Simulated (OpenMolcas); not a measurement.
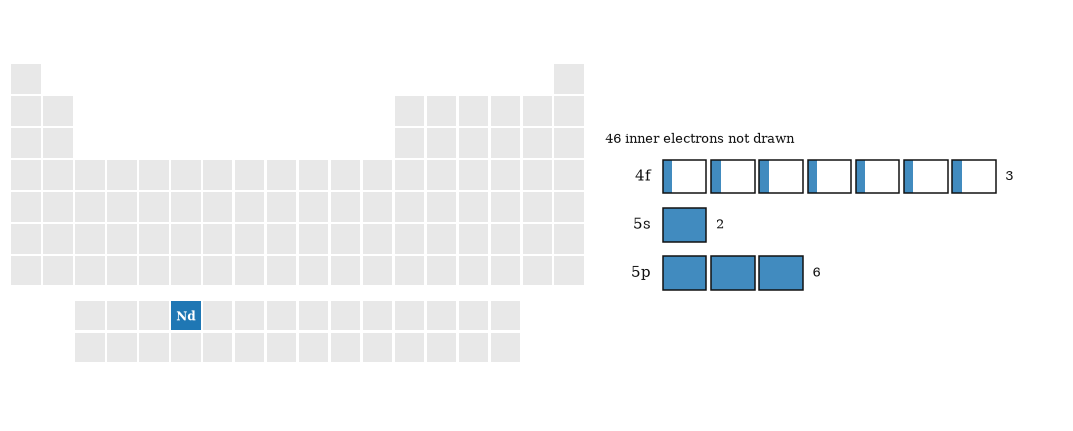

**Figure 1.** Left, the place of neodymium in the periodic table; right, the outer shells of the leading configuration of the lowest level: a box for each of the 2l + 1 orbitals, shaded by the share of the shell that is filled, with the electron count at the right.

Multiconfigurational calculation for Nd³⁺ (part 1 of 2)

Nd³⁺, among 7 point charges of −1.5 e at 2.44 Å, pentagonal bipyramid (D5h), axial distortion 0.93, whose field is part of the energies. Computed at this level: state-averaged CASSCF, active space 3 electrons in the shell 4f, basis ANO-RCC-VDZP, DKH2 scalar Hamiltonian, spin-orbit coupling by RASSI with atomic mean-field integrals (OpenMolcas).

**The input**
```
&GATEWAY
Coord
1

Nd 0.0 0.0 0.0
Basis=ANO-RCC-VDZP
Group=NoSym
NoMove
AngMom=0.0 0.0 0.0
AMFI
XField
7 Angstrom 0
2.440000 0.000000 0.000000 -1.500000
0.754001 2.320578 0.000000 -1.500000
-1.974001 1.434196 0.000000 -1.500000
-1.974001 -1.434196 0.000000 -1.500000
0.754001 -2.320578 0.000000 -1.500000
0.000000 0.000000 2.269200 -1.500000
0.000000 0.000000 -2.269200 -1.500000
&SEWARD
&RASSCF
FileOrb=start.orb
Symmetry=1
Spin=4
nActEl=3 0 0
Inactive=27
Ras2=7
CIRoot=35 35 1
SDav=35
CIMx=300
Iter=120 100
PrWF=0.3
OrbListing=Nothing
MaxOrb=0
>>> COPY $Project.JobIph JOB001
&RASSCF
FileOrb=start.orb
Symmetry=1
Spin=2
nActEl=3 0 0
Inactive=27
Ras2=7
CIRoot=112 112 1
SDav=112
CIMx=300
Iter=120 100
PrWF=0.3
OrbListing=Nothing
MaxOrb=0
CIOnly
>>> COPY $Project.JobIph JOB002
&RASSI
NrOfJobIphs=2 35 89
1 2 3 4 5 6 7 8 9 10 11 12 13 14 15 16 17 18 19 20 21 22 23 24 25 26 27
28 29 30 31 32 33 34 35
1 2 3 4 5 6 7 8 9 10 11 12 13 14 15 16 17 18 19 20 21 22 23 24 25 26 27
28 29 30 31 32 33 34 35 36 37 38 39 40 41 42 43 44 45 46 47 48 49 50 51
52 53 54 55 56 57 58 59 60 61 62 63 64 65 66 67 68 69 70 71 72 73 74 75
76 77 78 79 80 81 82 83 84 85 86 87 88 89
IphNames
JOB001
JOB002
EJob
SpinOrbit
DIPRint=1.0
SOCoupling=1000.0
Subsets=2
Property=9
'ANGMOM' 1 'ANGMOM' 2 'ANGMOM' 3 'MLTPL  1' 1 'MLTPL  1' 2 'MLTPL  1' 3
'AMFI' 1 'AMFI' 2 'AMFI' 3
SOProperty=3
'ANGMOM' 1 'ANGMOM' 2 'ANGMOM' 3
```

The file start.orb holds starting orbitals from an earlier step. A driver script formed the levels outside the program, from RASSI's spin-orbit matrix and the active-space energies, averaged over the components of each term or state.

Hardware: 1 thread of Arm Neoverse V2, 24 GiB of memory available, shared host.

Run as:
```bash
OMP_NUM_THREADS=1 MOLCAS_MEM=2252 MOLCAS_PROJECT=a pymolcas a.inp > a.log  # once for each step of the input, in one work folder
```

**Log (extracts)**
```
--- SEWARD ---
Basis set label: ND.ANO-RCC...7S6P4D2F1G.

      Electronic valence basis set:
      ------------------
      Associated Effective Charge  60.000000 au
      Associated Actual Charge     60.000000 au
      Nuclear Model: Point charge

      Shell  nPrim  nBasis  Cartesian Spherical Contaminant
         s      25       7        X
         p      22       6        X
         d      15       4                 X
         f      11       2                 X
         g       4       1                 X
                  Relativistic Douglas-Kroll-Hess integrals:
                    - DKH order of Hamiltonian: 2
                    - DKH order of Properties : 0
                  Atomic mean-field integrals
--- RASSCF ---
Wave function specifications:
      -----------------------------

      Number of closed shell electrons          54
      Number of electrons in active shells       3
      Max number of holes in RAS1 space          0
      Max nr of electrons in RAS3 space          0
      Number of inactive orbitals               27
      Number of active orbitals                  7
      Number of secondary orbitals              34
      Spin quantum number                      1.5
      State symmetry                             1
Orbital specifications:
      -----------------------

      Symmetry species                           1
                                                 a
      Frozen orbitals                            0
      Inactive orbitals                         27
      Active orbitals                            7
      RAS1 orbitals                              0
      RAS2 orbitals                              7
      RAS3 orbitals                              0
      Secondary orbitals                        34
      Deleted orbitals                           0
      Number of basis functions                 68
      Number of CSFs                            35
      Number of root(s) required                35
      Iter CI   SX   CI       RASSCF       Energy    max ROT     max BLB   max BLB  Level Ln srch  Step   QN
          iter iter root      energy       change     param      element    value   shift minimum  type update
 Nr of preliminary CI iterations:   1
      Total energies have been shifted. Add                -9000.00 au
        1   1   10    0  -621.55988316    0.00E+00  -7.47E-02   27  42 1 -2.06E-01*  0.52   0.00    SX    NO
        2   1    9    0  -621.64471395   -8.48E-02*  2.14E-02   20  49 1  5.65E-02*  0.75   0.00    SX    NO
        3   1    8    0  -621.65014934   -5.44E-03*  3.60E-03   26  38 1  1.59E-02*  0.71   0.00    SX    NO
        4   1    8    0  -621.65064108   -4.92E-04*  1.58E-03   26  38 1  5.55E-03*  0.72   0.00    SX    NO
        5   1    7    0  -621.65071157   -7.05E-05* -9.45E-04   26  38 1  2.66E-03*  0.72   1.60    LS   YES
        6   1    7    0  -621.65072314   -1.16E-05*  3.31E-04   21  50 1 -1.53E-03*  0.72   1.01    QN   YES
        7   1    6    0  -621.65072705   -3.90E-06* -1.40E-04   27  31 1  3.88E-04*  0.72   1.00    QN   YES
        8   1    5    0  -621.65072735   -3.00E-07* -1.34E-04   27  31 1  2.05E-04*  0.72   1.96    LS   YES
        9   1    5    0  -621.65072744   -9.47E-08* -1.41E-05   22  51 1  4.46E-05   0.72   1.00    QN   YES
       10   1    4    0  -621.65072745   -5.39E-09  -1.01E-05   27  56 1  1.66E-05   0.72   1.59    QN   YES
      Convergence after 10 iterations
       11   1    4    0  -621.65072745   -1.08E-09  -1.01E-05   26  38 1 -3.46E-06   0.72   1.59    QN   YES
      Natural orbitals and occupation numbers for root  1
      sym 1:   0.500000   0.500039   0.500000   0.000000   0.499961   0.500000   0.500000
      Natural orbitals and occupation numbers for root  2
      sym 1:   0.500000   0.499961   0.500000  -0.000000   0.500039   0.500000   0.500000
      Natural orbitals and occupation numbers for root  3
      sym 1:   0.273882   0.672811   0.161686   0.783240   0.161687   0.672811   0.273882
::    RASSCF root number  1 Total energy:  -9621.71801309
::    RASSCF root number  2 Total energy:  -9621.71801309
::    RASSCF root number  3 Total energy:  -9621.71775306
::    RASSCF root number  4 Total energy:  -9621.71768576
::    RASSCF root number  5 Total energy:  -9621.71768576
::    RASSCF root number  6 Total energy:  -9621.71746140
::    RASSCF root number  7 Total energy:  -9621.71746140
::    RASSCF root number  8 Total energy:  -9621.71708320
::    RASSCF root number  9 Total energy:  -9621.71708320
::    RASSCF root number 10 Total energy:  -9621.71668550
::    RASSCF root number 11 Total energy:  -9621.71668550
::    RASSCF root number 12 Total energy:  -9621.71666628
::    RASSCF root number 13 Total energy:  -9621.71666609
::    RASSCF root number 14 Total energy:  -9621.65138099
::    RASSCF root number 15 Total energy:  -9621.65107077
::    RASSCF root number 16 Total energy:  -9621.65107077
::    RASSCF root number 17 Total energy:  -9621.65080333
::    RASSCF root number 18 Total energy:  -9621.65080333
::    RASSCF root number 19 Total energy:  -9621.65077191
::    RASSCF root number 20 Total energy:  -9621.65005779
::    RASSCF root number 21 Total energy:  -9621.65005779
::    RASSCF root number 22 Total energy:  -9621.61411114
::    RASSCF root number 23 Total energy:  -9621.61411114
::    RASSCF root number 24 Total energy:  -9621.61357505
::    RASSCF root number 25 Total energy:  -9621.61357505
::    RASSCF root number 26 Total energy:  -9621.61199826
::    RASSCF root number 27 Total energy:  -9621.61199826
::    RASSCF root number 28 Total energy:  -9621.61167083
::    RASSCF root number 29 Total energy:  -9621.61167083
::    RASSCF root number 30 Total energy:  -9621.61122536
--- RASSCF ---
Wave function specifications:
      -----------------------------

      Number of closed shell electrons          54
      Number of electrons in active shells       3
      Max number of holes in RAS1 space          0
      Max nr of electrons in RAS3 space          0
      Number of inactive orbitals               27
      Number of active orbitals                  7
      Number of secondary orbitals              34
      Spin quantum number                      0.5
      State symmetry                             1
Orbital specifications:
      -----------------------

      Symmetry species                           1
                                                 a
      Frozen orbitals                            0
      Inactive orbitals                         27
      Active orbitals                            7
      RAS1 orbitals                              0
      RAS2 orbitals                              7
      RAS3 orbitals                              0
      Secondary orbitals                        34
      Deleted orbitals                           0
      Number of basis functions                 68
      Number of CSFs                           112
      Number of root(s) required               112
      Iter CI   SX   CI       RASSCF       Energy    max ROT     max BLB   max BLB  Level Ln srch  Step   QN
          iter iter root      energy       change     param      element    value   shift minimum  type update
 Nr of preliminary CI iterations:   1
        1   1    0    0 -9621.55005665    0.00E+00   0.00E+00   28  53 1 -7.95E-03*  0.00   0.00    SX    NO
      Natural orbitals and occupation numbers for root  1
      sym 1:   0.384958   0.452732   0.449075   0.426470   0.449075   0.452732   0.384958
      Natural orbitals and occupation numbers for root  2
      sym 1:   0.384954   0.452745   0.449055   0.426492   0.449055   0.452745   0.384954
      Natural orbitals and occupation numbers for root  3
      sym 1:   0.429337   0.459119   0.405772   0.411542   0.405773   0.459119   0.429337
::    RASSCF root number  1 Total energy:  -9621.65218644
::    RASSCF root number  2 Total energy:  -9621.65218587
::    RASSCF root number  3 Total energy:  -9621.65218148
::    RASSCF root number  4 Total energy:  -9621.65204713
::    RASSCF root number  5 Total energy:  -9621.65204713
::    RASSCF root number  6 Total energy:  -9621.65172478
::    RASSCF root number  7 Total energy:  -9621.65172478
::    RASSCF root number  8 Total energy:  -9621.65139854
::    RASSCF root number  9 Total energy:  -9621.65139854
::    RASSCF root number 10 Total energy:  -9621.65136408
::    RASSCF root number 11 Total energy:  -9621.65136408
::    RASSCF root number 12 Total energy:  -9621.63030558
::    RASSCF root number 13 Total energy:  -9621.63030558
::    RASSCF root number 14 Total energy:  -9621.63025703
::    RASSCF root number 15 Total energy:  -9621.63025703
::    RASSCF root number 16 Total energy:  -9621.63024284
::    RASSCF root number 17 Total energy:  -9621.63024284
::    RASSCF root number 18 Total energy:  -9621.63017872
::    RASSCF root number 19 Total energy:  -9621.63017871
::    RASSCF root number 20 Total energy:  -9621.63015615
::    RASSCF root number 21 Total energy:  -9621.61946235
::    RASSCF root number 22 Total energy:  -9621.61946235
::    RASSCF root number 23 Total energy:  -9621.61921926
::    RASSCF root number 24 Total energy:  -9621.61900836
::    RASSCF root number 25 Total energy:  -9621.61900836
::    RASSCF root number 26 Total energy:  -9621.61849376
::    RASSCF root number 27 Total energy:  -9621.61849376
::    RASSCF root number 28 Total energy:  -9621.61803913
::    RASSCF root number 29 Total energy:  -9621.61803913
::    RASSCF root number 30 Total energy:  -9621.61792832
```

(Continued in part 2.) Outcome of the run: converged.

Cost: the OpenMolcas run behind this needed 34 s of wall time on one thread of Arm Neoverse V2. The machine was shared with other jobs, which can slow a run.
